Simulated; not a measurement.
# Band structure of GaFe₃ by spin

GaFe₃, cubic, space group Pm3̄m (No. 221), with a = 3.701 Å. Computed with r²SCAN (a plane-wave cutoff of 500 eV and 10 × 10 × 10 k-points). The cell of 4 atoms carries a moment of 7.41 μB. Zero is the Fermi level, the same for both spins.

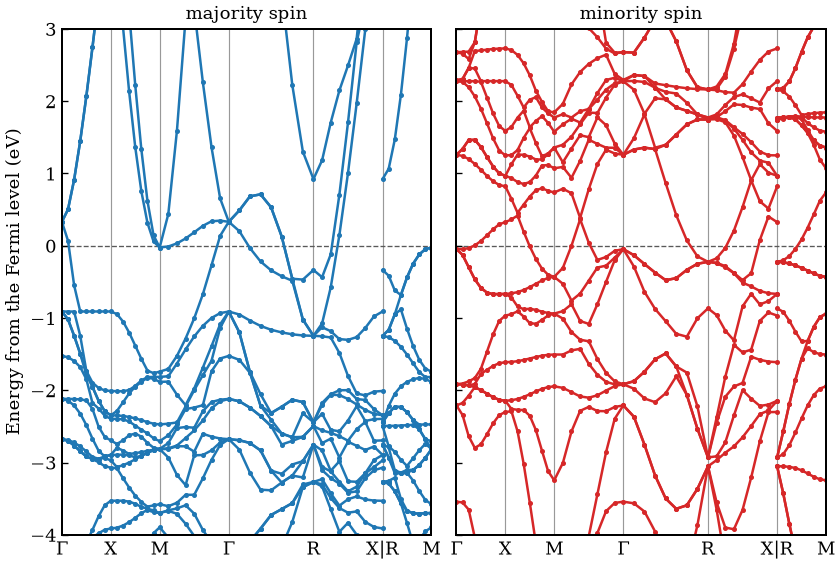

Three majority bands cross the Fermi level. Two minority bands cross the Fermi level. The bands are those of this one magnetic state; whether another order of the moments lies lower isn't tested here.

The run (SCF, states at listed k-points, bands and DOS, r2SCAN, spin-polarised, GaFe3, 4 atoms, k-mesh 10×10×10, cutoff 500 eV, dense mesh 14×14×14) took 18 s on 4 threads of Intel Xeon Platinum 8488C (Sapphire Rapids), shared host.
